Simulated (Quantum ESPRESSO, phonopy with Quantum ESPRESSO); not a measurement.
**BeS (F-43m): linear response and finite displacements**

Aim: phonons of BeS (F-43m) by perturbation theory and by displaced supercells.

Calculated with Quantum ESPRESSO 7.5; DFT PBE, scalar-relativistic, plane waves, GBRV ultrasoft pseudopotentials.

The database entry behind the starting cell differs from later determinations by our own check (0.1 to 0.3 % short, probably kX units), so it need not match the best structure at ambient conditions.

## (1) Set-up

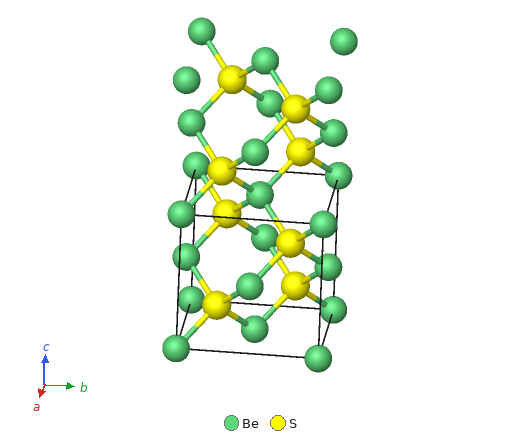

Start, viewed slightly off an axis; beryllium green, sulfur yellow. 1×1×2 cells are drawn. This picture shows the conventional cell, with its axes. Bonds to atoms that aren't drawn are left out. Some periodic images of atoms are drawn too.

## (2) A first look

Before anything dear is run, a loose run with smearing shows whether this is a metal and how far the cell is from rest.

Contents of probe.in:

```
 &control
    calculation='scf',
    prefix='x',
    outdir='./tmp',
    pseudo_dir='./pseudo',
    tprnfor=.true.,
    tstress=.true.,
    verbosity='high',
 /
 &system
    ibrav=2,
    celldm(1)=9.1651717,
    nat=2,
    ntyp=2,
    ecutwfc=45.0,
    ecutrho=270.0,
    occupations='smearing',
    smearing='gaussian',
    degauss=0.01,
 /
 &electrons
    conv_thr=1.0d-07,
    mixing_beta=0.7,
    electron_maxstep=100,
 /
ATOMIC_SPECIES
 Be      9.0122  Be.upf
 S      32.0600  S.upf
ATOMIC_POSITIONS crystal
 Be     0.000000000   0.000000000   0.000000000
 S      0.250000000   0.250000000   0.250000000
K_POINTS automatic
 6 6 6 0 0 0
```

Command:

```
> OMP_NUM_THREADS=1 mpirun -n 4 pw.x -nk 4 -in probe.in > probe.out
```

What it wrote:

```text
[banners, grids, parts of the stress and lines that vanish by symmetry left out]
Program PWSCF v.7.5
     bravais-lattice index     =            2
     lattice parameter (alat)  =       9.1652  a.u.
[...]
kinetic-energy cutoff     =      45.0000  Ry
     charge density cutoff     =     270.0000  Ry
     scf convergence threshold =      1.0E-07
[...]
Exchange-correlation=  SLA  PW   PBX  PBC
                           (   1   4   3   4   0   0   0)
[...]
24 Sym. Ops. (no inversion) found
[...]
(     0          1          0      )
                  (     0          0          1      )
[...]
(  0.0000000  1.0000000  0.0000000 )
                  (  0.0000000  0.0000000  1.0000000 )
[...]
(     1          0         -1      )
                  (     0          0         -1      )
[...]
(  0.0000000  1.0000000  0.0000000 )
[...]
(    -1          0          1      )
                  (    -1          0          0      )
[...]
(  0.0000000  0.0000000  1.0000000 )
                  (  0.0000000 -1.0000000  0.0000000 )
[...]
number of k points=    16  Gaussian smearing, width (Ry)=  0.0100
[...]
End of self-consistent calculation
[...]
the Fermi energy is     7.1145 ev
!    total energy              =     -52.50168259 Ry
[...]
convergence has been achieved in   6 iterations
[...]
atom    1 type  1   force =     0.00000000    0.00000000   -0.00000000
     atom    2 type  2   force =     0.00000000    0.00000000   -0.00000000
[...]
Total force =     0.000000     Total SCF correction =     0.000000
[...]
total   stress  (Ry/bohr**3)                   (kbar)     P=       16.50
[...]
XML data file, charge density, pseudopotentials, collected wavefunctions

   JOB DONE.
```

Wall time 1.7 s (4 MPI ranks of Arm Neoverse V2, shared host).

Read from the output:

| Quantity | Value |
| --- | --- |
| volume per atom | 14.26 Å³ |
| pressure | 1.650 GPa |
| gap on the k-mesh | 3.112 eV |

A gap of 3.1 eV opens on this mesh, so the crystal is taken as an insulator; the start stands at 1.6 GPa.

## (3) Relaxing the cell and atoms

Frequencies change by per cents with a per cent of volume, so the structure is first brought to rest at this level of theory.

Contents of relax.in:

```
 &control
    calculation='vc-relax',
    prefix='x',
    outdir='./tmp',
    pseudo_dir='./pseudo',
    tprnfor=.true.,
    tstress=.true.,
    forc_conv_thr=2.0d-05,
    etot_conv_thr=1.0d-07,
    nstep=40,
 /
 &system
    ibrav=2,
    celldm(1)=9.1651717,
    nat=2,
    ntyp=2,
    ecutwfc=45.0,
    ecutrho=270.0,
    occupations='fixed',
    nbnd=7,
 /
 &electrons
    conv_thr=1.0d-11,
    mixing_beta=0.7,
    electron_maxstep=100,
 /
 &ions
 /
 &cell
    press_conv_thr=0.1,
 /
ATOMIC_SPECIES
 Be      9.0122  Be.upf
 S      32.0600  S.upf
ATOMIC_POSITIONS crystal
 Be     0.000000000   0.000000000   0.000000000
 S      0.250000000   0.250000000   0.250000000
K_POINTS automatic
 8 8 8 0 0 0
```

Command:

```
> OMP_NUM_THREADS=1 mpirun -n 4 pw.x -nk 4 -in relax.in > relax.out
```

What it wrote:

```text
[banners, grids, parts of the stress and lines that vanish by symmetry left out]
[banner, memory and clock lines left out]
Program PWSCF v.7.5

[...]
kinetic-energy cutoff     =      45.0000  Ry
     charge density cutoff     =     270.0000  Ry
     scf convergence threshold =      1.0E-11
[...]
energy convergence thresh.=      1.0E-07
     force convergence thresh. =      2.0E-05
     press convergence thresh. =      1.0E-01
     Exchange-correlation=  SLA  PW   PBX  PBC
                           (   1   4   3   4   0   0   0)
[...]
24 Sym. Ops. (no inversion) found
[...]
number of k points=    29
[...]
End of self-consistent calculation
[...]
highest occupied, lowest unoccupied level (ev):     5.5082    8.6209
!    total energy              =     -52.50187836 Ry
[...]
convergence has been achieved in  11 iterations
[...]
atom    1 type  1   force =     0.00000000    0.00000000    0.00000000
     atom    2 type  2   force =     0.00000000   -0.00000000    0.00000000
     Total force =     0.000000     Total SCF correction =     0.000000
[...]
total   stress  (Ry/bohr**3)                   (kbar)     P=       16.11
[...]
number of bfgs steps    =   0
[...]
CELL_PARAMETERS (alat=  9.16517170)
[...]
ATOMIC_POSITIONS (crystal)
Be               0.0000000000        0.0000000000        0.0000000000
S                0.2500000000        0.2500000000        0.2500000000
[...]
New effective cutoffs (rho, wfc):  266.89   44.73
[...]
End of self-consistent calculation
[...]
highest occupied, lowest unoccupied level (ev):     5.4129    8.5438
!    total energy              =     -52.50200837 Ry
[...]
convergence has been achieved in   6 iterations
[...]
atom    1 type  1   force =    -0.00000000   -0.00000000    0.00000000
     atom    2 type  2   force =    -0.00000000   -0.00000000    0.00000000
     Total force =     0.000000     Total SCF correction =     0.000000
[...]
total   stress  (Ry/bohr**3)                   (kbar)     P=        8.08
[...]
number of bfgs steps    =   1
[...]
CELL_PARAMETERS (alat=  9.16517170)
[...]
ATOMIC_POSITIONS (crystal)
Be               0.0000000000        0.0000000000       -0.0000000000
S                0.2500000000        0.2500000000        0.2500000000
[...]
New effective cutoffs (rho, wfc):  265.42   44.48
[...]
End of self-consistent calculation
[...]
highest occupied, lowest unoccupied level (ev):     5.3171    8.4660
!    total energy              =     -52.50205360 Ry
[...]
convergence has been achieved in   7 iterations
[...]
atom    1 type  1   force =    -0.00000000   -0.00000000   -0.00000000
     atom    2 type  2   force =     0.00000000    0.00000000    0.00000000
     Total force =     0.000000     Total SCF correction =     0.000000
[...]
total   stress  (Ry/bohr**3)                   (kbar)     P=        0.18
[...]
number of bfgs steps    =   2
[...]
CELL_PARAMETERS (alat=  9.16517170)
[...]
ATOMIC_POSITIONS (crystal)
Be               0.0000000000        0.0000000000       -0.0000000000
S                0.2500000000        0.2500000000        0.2500000000
[...]
New effective cutoffs (rho, wfc):  265.38   44.47
[...]
End of self-consistent calculation
[...]
highest occupied, lowest unoccupied level (ev):     5.3149    8.4642
!    total energy              =     -52.50205363 Ry
[...]
convergence has been achieved in   6 iterations
[...]
atom    1 type  1   force =     0.00000000    0.00000000   -0.00000000
     atom    2 type  2   force =     0.00000000   -0.00000000   -0.00000000
     Total force =     0.000000     Total SCF correction =     0.000000
[...]
total   stress  (Ry/bohr**3)                   (kbar)     P=        0.00
[...]
bfgs converged in   4 scf cycles and   3 bfgs steps
[...]
End of BFGS Geometry Optimization
     Final enthalpy           =     -52.5020536268 Ry
     File ./tmp/x.bfgs deleted, as requested
[...]
CELL_PARAMETERS (alat=  9.16517170)
[...]
ATOMIC_POSITIONS (crystal)
Be               0.0000000000        0.0000000000       -0.0000000000
S                0.2500000000        0.2500000000        0.2500000000
[...]
Final scf calculation at the relaxed structure.
[...]
kinetic-energy cutoff     =      45.0000  Ry
     charge density cutoff     =     270.0000  Ry
     scf convergence threshold =      1.0E-13
[...]
press convergence thresh. =      1.0E-01
     Exchange-correlation=  SLA  PW   PBX  PBC
                           (   1   4   3   4   0   0   0)
[...]
24 Sym. Ops. (no inversion) found
[...]
number of k points=    29
[...]
c_bands:  1 eigenvalues not converged
     c_bands:  1 eigenvalues not converged
[...]
End of self-consistent calculation
[...]
highest occupied, lowest unoccupied level (ev):     5.3149    8.4642
!    total energy              =     -52.50206011 Ry
[...]
convergence has been achieved in  12 iterations
[...]
atom    1 type  1   force =    -0.00000000    0.00000000   -0.00000000
     atom    2 type  2   force =     0.00000000   -0.00000000    0.00000000
     Total force =     0.000000     Total SCF correction =     0.000000
[...]
total   stress  (Ry/bohr**3)                   (kbar)     P=        0.06
[...]
XML data file, charge density, pseudopotentials, collected wavefunctions
```

Elapsed: 8 s, on 4 MPI ranks.

Relaxation path:

```csv
step,energy less that of the first step (eV),largest force (eV/Å),pressure (GPa),volume (Å³)
1,0.0000,0.0000,1.61,28.52
2,-0.0018,0.0000,0.81,28.76
3,-0.0024,0.0000,0.02,29.00
4,-0.0024,0.0000,0.00,29.00
5,-0.0025,0.0000,0.01,29.00
```

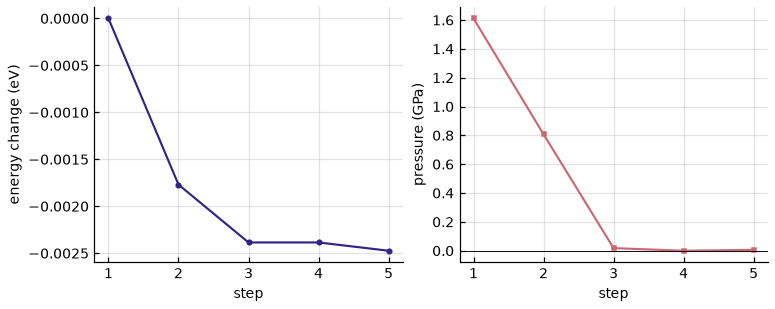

Energy and pressure along the relaxation.

```csv
"conventional cell, symmetrised",before,after,change
a (Å),4.850,4.877,+0.6 %
b (Å),4.850,4.877,+0.6 %
c (Å),4.850,4.877,+0.6 %
volume (Å³/atom),14.26,14.50,+1.7 %
```

Final coordinates:

```
Be S
1.0
    -2.43855    0.00000    2.43855
     0.00000    2.43855    2.43855
    -2.43855    2.43855    0.00000
Be S
1 1
Direct
  0.00000 0.00000 0.00000
  0.25000 0.25000 0.25000
```

The last row of the table of steps is pw.x's closing run on a basis chosen anew for the final cell, so its energy can jump.

Numbers from this step:

* volume per atom: 14.50 Å³
* pressure: 0.006000 GPa
* gap on the k-mesh: 3.149 eV

The volume changes by +1.7 % from the cell with which this run began.

## (4) Ground state

Perturbation theory inherits every error of the wavefunctions, so the threshold is set near the limit of the arithmetic. With a gap, occupations are fixed, which also allows the response to an electric field.

Contents of scf.in:

```
 &control
    calculation='scf',
    prefix='x',
    outdir='./tmp',
    pseudo_dir='./pseudo',
    tprnfor=.true.,
    tstress=.true.,
 /
 &system
    ibrav=2,
    celldm(1)=9.21637152,
    nat=2,
    ntyp=2,
    ecutwfc=45.0,
    ecutrho=270.0,
    occupations='fixed',
    nbnd=7,
 /
 &electrons
    conv_thr=1.0d-12,
    mixing_beta=0.7,
    electron_maxstep=100,
 /
ATOMIC_SPECIES
 Be      9.0122  Be.upf
 S      32.0600  S.upf
ATOMIC_POSITIONS crystal
 Be     0.000000000   0.000000000   0.000000000
 S      0.250000000   0.250000000   0.250000000
K_POINTS automatic
 8 8 8 0 0 0
```

Command:

```
> OMP_NUM_THREADS=1 mpirun -n 4 pw.x -nk 4 -in scf.in > scf.out
```

What it wrote:

```text
[banners, grids, parts of the stress and lines that vanish by symmetry left out]
[banner, memory and clock lines left out]
Program PWSCF v.7.5

[...]
kinetic-energy cutoff     =      45.0000  Ry
     charge density cutoff     =     270.0000  Ry
     scf convergence threshold =      1.0E-12
[...]
Exchange-correlation=  SLA  PW   PBX  PBC
                           (   1   4   3   4   0   0   0)
[...]
24 Sym. Ops. (no inversion) found
[...]
number of k points=    29
[...]
End of self-consistent calculation
[...]
highest occupied, lowest unoccupied level (ev):     5.3149    8.4642
!    total energy              =     -52.50206011 Ry
[...]
convergence has been achieved in  11 iterations
[...]
atom    1 type  1   force =     0.00000000    0.00000000    0.00000000
     atom    2 type  2   force =     0.00000000    0.00000000    0.00000000
     Total force =     0.000000     Total SCF correction =     0.000000
[...]
total   stress  (Ry/bohr**3)                   (kbar)     P=        0.06
[...]
XML data file, charge density, pseudopotentials, collected wavefunctions
```

It took 2.8 s on 4 MPI ranks.

The cell stands at 0.0060 GPa, close enough for phonons.

(Part 1 of 4 ends here.)

[Host names and launcher messages were left out of these logs when they were recorded.]

[Logs are printed without paths, hosts, clocks, repeated set-up lines and the standing remarks that a program may print on its own settings, such as how far it seeks lower states.]

[Hosts, paths, dates, database ids (printed as entryN), source tags and the programs' standing remarks are cut or masked in the printed files.]
